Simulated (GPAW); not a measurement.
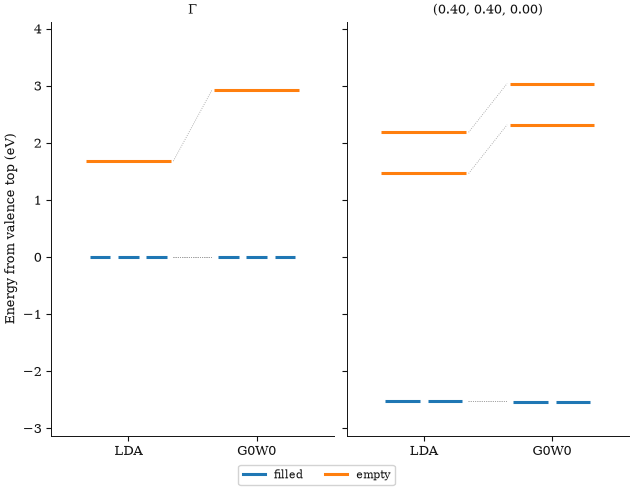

Levels at Γ and (0.40, 0.40, 0.00) in LDA and in G0W0, each set counted from its own valence top. Only the states that were corrected are drawn, so degenerate partners can be missing. Degenerate partners of corrected states are drawn at the same energy.

System: zincblende GaP, space group F-43m, 2 atoms in the primitive cell; cubic a = 5.451 Å. Starting point: LDA, the program's PAW data sets (release 1.2.1) made for this functional, no spin polarisation, no spin-orbit coupling, 5×5×5 k mesh, 400 eV cutoff, Fermi-Dirac smearing of 0.001 eV (GPAW 26.7.0). Many-body step: G0W0 with response cutoff 250 eV, frequency model plasmon pole and response bands 363, extrapolated in the response cutoff.

Question: By how much does the gap open?

Answer: Over the k points that were corrected, the smallest gap goes from 1.46 eV in LDA (Γ to (0.40, 0.40, 0.00)) to 2.32 eV in G0W0 (Γ to (0.40, 0.40, 0.00)), a change of +0.86 eV (+58 %).

Question: What are the quasiparticle weights at the band edges?

Answer: The quasiparticle weight (renormalisation factor) lies between 0.77 and 0.80 for the top filled and first empty levels.

Question: Is the correction a rigid shift of the empty levels?

Answer: Counted from the valence top, the lowest empty level moves by +1.24 eV at Γ and +0.86 eV at (0.40, 0.40, 0.00): a spread of 0.38 eV on a mean of 1.05 eV, so one scissor shift doesn't describe them. Only two empty levels a point were corrected, so a higher one could drop under them.

| k point | LDA direct gap (eV) | G0W0 direct gap (eV) |
| --- | --- | --- |
| Γ | 1.68 | 2.92 |
| (0.40, 0.40, 0.00) | 3.99 | 4.85 |

The k mesh is coarse. The quasiparticle gap is taken among the few k points that were corrected. The long-wavelength limit can be off by a per cent or two. An odd mesh through Γ misses points on the zone boundary, where band edges often lie. The potentials hold the d shell of Ga in the core, which widens gaps. The mesh is finite, so these values aren't fully converged.

Run time: the GPAW run behind this (2 atoms in its input) needed 34 min on one thread of Intel Xeon 6975P-C (Granite Rapids). The host was shared with other jobs, which can slow a run.
